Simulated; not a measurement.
**AlSiH5 (singlet): correlated methods under varied settings at distance Al1–H4 along a hydrogen transfer = 1.842 Å**

What do other methods and options give for AlSiH5 (singlet) at this geometry, and how long do they take?

Computed with an electronic-structure code, Gaussian basis. Level: the settings change from run to run.

7 further runs of the same task are left out: 1 for a known fault of the program, 6 that didn't finish.

**1. The system**

The geometry derives from fragments relaxed apart (PBE0/def2-TZVP) and kept rigid, so it is no stationary point. A hydrogen atom is moved between rigid fragments.

7 atoms, charge 0, spin multiplicity 1.

Atoms are counted from 1 here; the program's logs count them from 0.

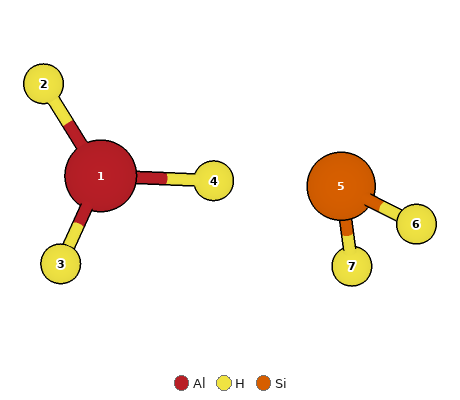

The geometry (aluminium red, hydrogen yellow, silicon orange); atoms are numbered from 1 in the order of the file.

**2. BCCD(T) on UHF/cc-pVDZ**

The input, in.yaml:

```yaml
crystal:
  periodic: [false, false, false]
  atoms:
    - {symbol: Al, position_ang: [-1.988960, 0.029322, 0.000000]}
    - {symbol: H, position_ang: [-2.781883, 1.402706, 0.000000]}
    - {symbol: H, position_ang: [-2.781884, -1.344062, 0.000000]}
    - {symbol: H, position_ang: [-0.146960, 0.029322, 0.000000]}
    - {symbol: Si, position_ang: [1.933040, 0.029322, 0.000000]}
    - {symbol: H, position_ang: [2.545221, -0.844962, 1.090012]}
    - {symbol: H, position_ang: [2.545221, -0.844962, -1.090012]}
basis:
  gaussian: {orbitals: cc-pVDZ, fitting: {mean_field: def2-universal-jkfit}}
magnetization: {spin_polarized: true, initial_magnetization: 0}
correlation: {method: bccd_t, electrons: outside_noble_gas}
scf: {lower_state_search: off}
```

On the command line:

```console
dft run in.yaml --threads 1 --pin off --events-out ev --progress --plain --max-ram 2393MiB
```

Log, shortened:

```text
Functional definition: HF
  name "HF"
  cite "Fock, Z. Phys. 61, 126 (1930) doi:10.1007/BF01340294"
  parent pbe
[...]
346 factors; integrals over basis functions are off by at most 4.0e-1 eV
[...]
mean field -14520.79947627 eV, -533.6295382014 hartree, gradient 2.2e-6 eV, S^2 0.000000; 0 other end points of the search recorded, 0 dependent functions left out
10 core orbitals not correlated: weight in the atoms' cores, before any rotation towards them, 1.000 or more for the frozen orbitals, at most 0.000 for the correlated occupied ones
reference -14520.79947627 eV, -533.6295382014 hartree; 6, 6 occupied and 45, 45 virtual orbitals, 346 factors
second order -4.69503488 eV of doubles, -0.00000000 eV of singles
cycle   1  -5.68760243 eV  change   -9.9e-1 eV  update   8.2e-2
[...]
cycle  12  -6.08287567 eV  change   -4.8e-6 eV  update   9.5e-6
perturbative correction -0.13607271 eV, -0.0050005799 hartree
Total energy: -14527.01842465 eV, -533.8580803392 hartree
Checks for a lower state left out: stability, starts, cluster_reference, orbital_swaps, neighbouring_geometries, increment
```

Run time: 1.3 s. Hardware: 1 thread of AMD EPYC 9B14, shared host.

From the report: ⟨S²⟩ of the determinant 0.000 (pure singlet: 0.00); correlation -6.2189 eV; largest double amplitude 0.10.

**3. MP2 on UHF/cc-pVDZ**

Edit in.yaml of step 2 so:

```diff
@@ -11,5 +11,4 @@
 basis:
-  gaussian: {orbitals: cc-pVDZ, fitting: {mean_field: def2-universal-jkfit}}
+  gaussian: {orbitals: cc-pVDZ}
 magnetization: {spin_polarized: true, initial_magnetization: 0}
-correlation: {method: bccd_t, electrons: outside_noble_gas}
-scf: {lower_state_search: off}
+correlation: {method: mp2, electrons: valence}
```

Launched as before.

Log:

```text
Functional definition: HF
  name "HF"
  cite "Fock, Z. Phys. 61, 126 (1930) doi:10.1007/BF01340294"
  parent pbe
  exchange = exact_x
  correlation = 0
579 factors; integrals over basis functions are off by at most 1.6e-3 eV
mean field evaluation 1: about -14519.7779 eV, gradient 8.3e0 eV
mean field evaluation 2: about -14519.7799 eV, gradient 8.3e0 eV
mean field evaluation 4: about -14520.7917 eV, gradient 5.7e-1 eV
mean field evaluation 8: about -14520.7982 eV, gradient 8.4e-4 eV
mean field evaluation 16: about -14520.8389 eV, gradient 4.6e-4 eV
mean field -14520.83889640 eV, -533.6309868646 hartree, gradient 1.8e-6 eV, S^2 0.294489; 3 other end points of the search recorded, 0 dependent functions left out
10 core orbitals not correlated: weight in the atoms' cores, before any rotation towards them, 1.000 or more for the frozen orbitals, at most 0.000 for the correlated occupied ones
reference -14520.83889640 eV, -533.6309868646 hartree; 6, 6 occupied and 45, 45 virtual orbitals, 579 factors
second order -4.54828816 eV of doubles, -0.00000000 eV of singles
Total energy: -14525.38718456 eV, -533.7981333715 hartree
```

Run time: 0.78 s. Hardware: 1 thread of AMD EPYC 9B14, shared host.

From the report: ⟨S²⟩ of the determinant 0.294 (pure singlet: 0.00).

**4. CASSCF(4,9)/6-31G**

Edit in.yaml of step 3 so:

```diff
@@ -11,4 +11,4 @@
 basis:
-  gaussian: {orbitals: cc-pVDZ}
-magnetization: {spin_polarized: true, initial_magnetization: 0}
-correlation: {method: mp2, electrons: valence}
+  gaussian: {orbitals: 6-31G}
+correlation: {active_space: {window: {electrons: 4, orbitals: 9}}}
+scf: {lower_state_search: off}
```

The command is unchanged.

Log:

```text
Functional definition: HF
  name "HF"
  cite "Fock, Z. Phys. 61, 126 (1930) doi:10.1007/BF01340294"
  parent pbe
  exchange = exact_x
  correlation = 0
these checks for a lower state are left out or cut short: stability, starts, cluster_reference, orbital_swaps, neighbouring_geometries, increment
438 factors; integrals over basis functions are off by at most 1.8e-4 eV
mean field evaluation 1: about -14517.5954 eV, gradient 9.8e0 eV
mean field evaluation 2: about -14517.5982 eV, gradient 9.8e0 eV
mean field evaluation 4: about -14518.3929 eV, gradient 6.9e-1 eV
mean field evaluation 8: about -14518.3985 eV, gradient 5.7e-4 eV
mean field -14518.39852708 eV, -533.5413049463 hartree, gradient 1.8e-6 eV, S^2 0.000000; 0 other end points of the search recorded, 0 dependent functions left out
reference -14518.39852708 eV, -533.5413049463 hartree; 16, 16 occupied and 20, 20 virtual orbitals, 438 factors
state -14519.47015311 eV, -533.5806864765 hartree
Total energy: -14519.47015311 eV, -533.5806864765 hartree
Checks for a lower state left out: stability, starts, cluster_reference, orbital_swaps, neighbouring_geometries, increment
```

Run time: 1.9 s. Hardware: 1 thread of AMD EPYC 9B14, shared host.

From the report: 1,296 determinants; active occupations 1.97, 1.96, 0.03, 0.03, 0.00, 0.00, 0.00, 0.00, 0.00.

**5. CCSD/STO-3G**

Edit in.yaml of step 4 so:

```diff
@@ -11,4 +11,5 @@
 basis:
-  gaussian: {orbitals: 6-31G}
-correlation: {active_space: {window: {electrons: 4, orbitals: 9}}}
-scf: {lower_state_search: off}
+  gaussian: {orbitals: STO-3G}
+magnetization: {spin_polarized: true, initial_magnetization: 0}
+hamiltonian: {xc: {name: PBE0}}
+correlation: {method: ccsd, electrons: outside_noble_gas}
```

The command is unchanged.

Log, shortened:

```text
Functional definition: PBE0
  name "PBE0"
  cite "Adamo & Barone, J. Chem. Phys. 110, 6158 (1999) doi:10.1063/1.478522"
  cite "Perdew, Burke & Ernzerhof, Phys. Rev. Lett. 77, 3865 (1996) doi:10.1103/PhysRevLett.77.3865"
  parent pbe
[...]
248 factors; integrals over basis functions are off by at most 2.0e-5 eV
[...]
mean field -14373.51702216 eV, -528.2170078446 hartree, gradient 1.7e-6 eV, S^2 0.000000; 2 other end points of the search recorded, 0 dependent functions left out
10 core orbitals not correlated: weight in the atoms' cores, before any rotation towards them, 0.999 or more for the frozen orbitals, at most 0.001 for the correlated occupied ones
reference -14349.22008398 eV, -527.3241118356 hartree; 6, 6 occupied and 7, 7 virtual orbitals, 248 factors
second order -2.22180813 eV of doubles, -0.18256897 eV of singles
cycle   1  -3.02543590 eV  change   -6.3e-1 eV  update   7.7e-2
[...]
cycle  11  -3.43014076 eV  change    1.5e-6 eV  update   8.4e-6
Total energy: -14352.65022474 eV, -527.4501671836 hartree
```

Wall time 0.9 s (1 thread of AMD EPYC 9B14, shared host).

From the report: ⟨S²⟩ of the determinant 0.000 (pure singlet: 0.00); correlation -3.4301 eV; T1 0.019; largest double amplitude 0.14. The orbitals are Kohn-Sham ones, so correlation energy and T1 don't compare with those on Hartree-Fock orbitals.

**6. CISD/def2-mTZVP**

Edit in.yaml of step 5 so:

```diff
@@ -11,5 +11,4 @@
 basis:
-  gaussian: {orbitals: STO-3G}
-magnetization: {spin_polarized: true, initial_magnetization: 0}
-hamiltonian: {xc: {name: PBE0}}
-correlation: {method: ccsd, electrons: outside_noble_gas}
+  gaussian: {orbitals: def2-mTZVP}
+correlation: {active_space: {ras: {orbitals: [6, 0, 43], electrons: 12, max_holes: 2, max_particles: 2}, fixed_orbitals: true}}
+scf: {lower_state_search: off}
```

Same command.

Log:

```text
Functional definition: HF
  name "HF"
  cite "Fock, Z. Phys. 61, 126 (1930) doi:10.1007/BF01340294"
  parent pbe
  exchange = exact_x
  correlation = 0
these checks for a lower state are left out or cut short: stability, starts, cluster_reference, orbital_swaps, neighbouring_geometries, increment
558 factors; integrals over basis functions are off by at most 6.3e-4 eV
mean field evaluation 1: about -14519.6446 eV, gradient 1.2e1 eV
mean field evaluation 2: about -14519.6451 eV, gradient 1.2e1 eV
mean field evaluation 4: about -14520.7389 eV, gradient 1.0e0 eV
mean field evaluation 8: about -14520.7471 eV, gradient 5.3e-4 eV
mean field -14520.74713998 eV, -533.6276148783 hartree, gradient 2.9e-6 eV, S^2 0.000000; 0 other end points of the search recorded, 0 dependent functions left out
reference -14520.74713998 eV, -533.6276148783 hartree; 16, 16 occupied and 43, 43 virtual orbitals, 558 factors
state -14524.93215508 eV, -533.7814113465 hartree
Total energy: -14524.93215508 eV, -533.7814113465 hartree
Checks for a lower state left out: stability, starts, cluster_reference, orbital_swaps, neighbouring_geometries, increment
```

It took 1 s on 1 thread of AMD EPYC 9B14, shared host.

From the report: 50,845 determinants.

**7. BCCD on UHF/cc-pVDZ**

Edit in.yaml of step 6 so:

```diff
@@ -11,4 +11,7 @@
 basis:
-  gaussian: {orbitals: def2-mTZVP}
-correlation: {active_space: {ras: {orbitals: [6, 0, 43], electrons: 12, max_holes: 2, max_particles: 2}, fixed_orbitals: true}}
-scf: {lower_state_search: off}
+  gaussian: {orbitals: cc-pVDZ, fitting: {mean_field: def2-universal-jkfit}}
+magnetization: {spin_polarized: true, initial_magnetization: 0}
+correlation: {method: bccd, electrons: outside_noble_gas}
+accuracy: high
+scf: {omitted_lower_state_checks: [cluster_reference]}
+output: {forces: true}
```

The command is unchanged.

Log, shortened:

```text
Functional definition: HF
  name "HF"
  cite "Fock, Z. Phys. 61, 126 (1930) doi:10.1007/BF01340294"
  parent pbe
[...]
346 factors; integrals over basis functions are off by at most 4.0e-1 eV
[...]
mean field -14520.84013737 eV, -533.6310324694 hartree, gradient 2.4e-8 eV, S^2 0.294337; 3 other end points of the search recorded, 0 dependent functions left out
10 core orbitals not correlated: weight in the atoms' cores, before any rotation towards them, 1.000 or more for the frozen orbitals, at most 0.000 for the correlated occupied ones
reference -14520.84013737 eV, -533.6310324694 hartree; 6, 6 occupied and 45, 45 virtual orbitals, 346 factors
second order -4.52974788 eV of doubles, -0.00000000 eV of singles
cycle   1  -5.51815811 eV  change   -9.9e-1 eV  update   8.4e-2
[...]
cycle  33  -6.04197559 eV  change  -3.9e-10 eV  update  8.5e-10
[...]
Total energy: -14526.88211296 eV, -533.8530709770 hartree
Atom 0 at    -1.988960     0.029322     0.000000 Å, force     1.288825    -0.186099     0.000000 eV/Å
Atom 1 at    -2.781883     1.402706     0.000000 Å, force     0.169503     0.038859    -0.000000 eV/Å
Atom 2 at    -2.781884    -1.344062     0.000000 Å, force     0.079912    -0.017562    -0.000000 eV/Å
Atom 3 at    -0.146960     0.029322     0.000000 Å, force    -1.581184    -0.264746     0.000000 eV/Å
Atom 4 at     1.933040     0.029322     0.000000 Å, force     0.814571     1.054323     0.000000 eV/Å
Atom 5 at     2.545221    -0.844962     1.090012 Å, force    -0.385814    -0.312387     0.208309 eV/Å
Atom 6 at     2.545221    -0.844962    -1.090012 Å, force    -0.385814    -0.312387    -0.208309 eV/Å
Dipole moment:    -0.471773    -0.007630    -0.000000 e Å
Checks for a lower state left out: cluster_reference
```

It took 8.5 s on 1 thread of AMD EPYC 9B14, shared host; peak memory 0.31 GiB.

From the report: ⟨S²⟩ of the determinant 0.294 (pure singlet: 0.00); correlation -6.0420 eV; largest double amplitude 0.10.

**8. BCCD(T) on UHF/def2-SVP**

Edit in.yaml of step 7 so:

```diff
@@ -11,7 +11,6 @@
 basis:
-  gaussian: {orbitals: cc-pVDZ, fitting: {mean_field: def2-universal-jkfit}}
+  gaussian: {orbitals: def2-SVP, fitting: {mean_field: def2-universal-jkfit}}
 magnetization: {spin_polarized: true, initial_magnetization: 0}
-correlation: {method: bccd, electrons: outside_noble_gas}
+correlation: {method: bccd_t, electrons: outside_noble_gas}
 accuracy: high
-scf: {omitted_lower_state_checks: [cluster_reference]}
 output: {forces: true}
```

The command is unchanged.

Log, shortened:

```text
Functional definition: HF
  name "HF"
  cite "Fock, Z. Phys. 61, 126 (1930) doi:10.1007/BF01340294"
  parent pbe
[...]
346 factors; integrals over basis functions are off by at most 4.1e-1 eV
[...]
mean field -14516.22820326 eV, -533.4615470168 hartree, gradient 7.7e-8 eV, S^2 0.286982; 6 other end points of the search recorded, 0 dependent functions left out
determinant -14516.22820326 eV, -533.4615470168 hartree, with singles and doubles -14522.11107702 eV, -533.6777386402 hartree
determinant -14514.67708437 eV, -533.4045444493 hartree, with singles and doubles -14520.42011521 eV, -533.6155969398 hartree
determinant -14513.71738471 eV, -533.3692761371 hartree, with singles and doubles -14519.30631835 eV, -533.5746656600 hartree
[...]
second order -4.45660273 eV of doubles, -0.00000000 eV of singles
cycle   1  -5.92513224 eV  change   -4.2e-2 eV  update   2.5e-2
[...]
cycle  29  -5.90779016 eV  change   4.2e-10 eV  update  9.8e-10
perturbative correction -0.13233061 eV, -0.0048630602 hartree
[...]
Total energy: -14522.26832403 eV, -533.6835173611 hartree
Atom 0 at    -1.988960     0.029322     0.000000 Å, force     1.269208    -0.169864     0.000000 eV/Å
Atom 1 at    -2.781883     1.402706     0.000000 Å, force     0.217587    -0.058165    -0.000000 eV/Å
Atom 2 at    -2.781884    -1.344062     0.000000 Å, force     0.137298     0.077187    -0.000000 eV/Å
Atom 3 at    -0.146960     0.029322     0.000000 Å, force    -1.580398    -0.282541    -0.000000 eV/Å
Atom 4 at     1.933040     0.029322     0.000000 Å, force     0.824404     0.915224     0.000000 eV/Å
Atom 5 at     2.545221    -0.844962     1.090012 Å, force    -0.434049    -0.240920     0.109257 eV/Å
Atom 6 at     2.545221    -0.844962    -1.090012 Å, force    -0.434049    -0.240920    -0.109257 eV/Å
Dipole moment:    -0.468498    -0.023646     0.000000 e Å
```

Run time: 13 s. Hardware: 1 thread of AMD EPYC 9B14, shared host; peak memory 0.33 GiB.

From the report: ⟨S²⟩ of the determinant 0.287 (pure singlet: 0.00); correlation -6.0401 eV; largest double amplitude 0.10.

**9. The runs in one table**

```tsv
level	correlated	functions	energy (eV)	time
BCCD(T) on UHF/cc-pVDZ	outside noble gas	61	-14527.0184	1.3 s
MP2 on UHF/cc-pVDZ	valence	61	-14525.3872	0.78 s
CASSCF(4,9)/6-31G		36	-14519.4702	1.9 s
CCSD/STO-3G (on PBE0 orbitals)	outside noble gas	23	-14352.6502	0.9 s
CISD/def2-mTZVP	outside noble gas	59	-14524.9322	1 s
BCCD on UHF/cc-pVDZ	outside noble gas	61	-14526.8821	8.5 s
BCCD(T) on UHF/def2-SVP	outside noble gas	61	-14522.2683	13 s
```

**10. Outcome**

| quantity | value |
| --- | --- |
| runs | 7 |
| quickest | MP2 on UHF/cc-pVDZ, 0.78 s |
| slowest | BCCD(T) on UHF/def2-SVP, 13 s |

What this shows: Total energies in different bases, with other cores or another treatment of relativity can't be set against each other. BCCD(T) on UHF/def2-SVP took 16 times as long as MP2 on UHF/cc-pVDZ; the jobs differ in more than the method.
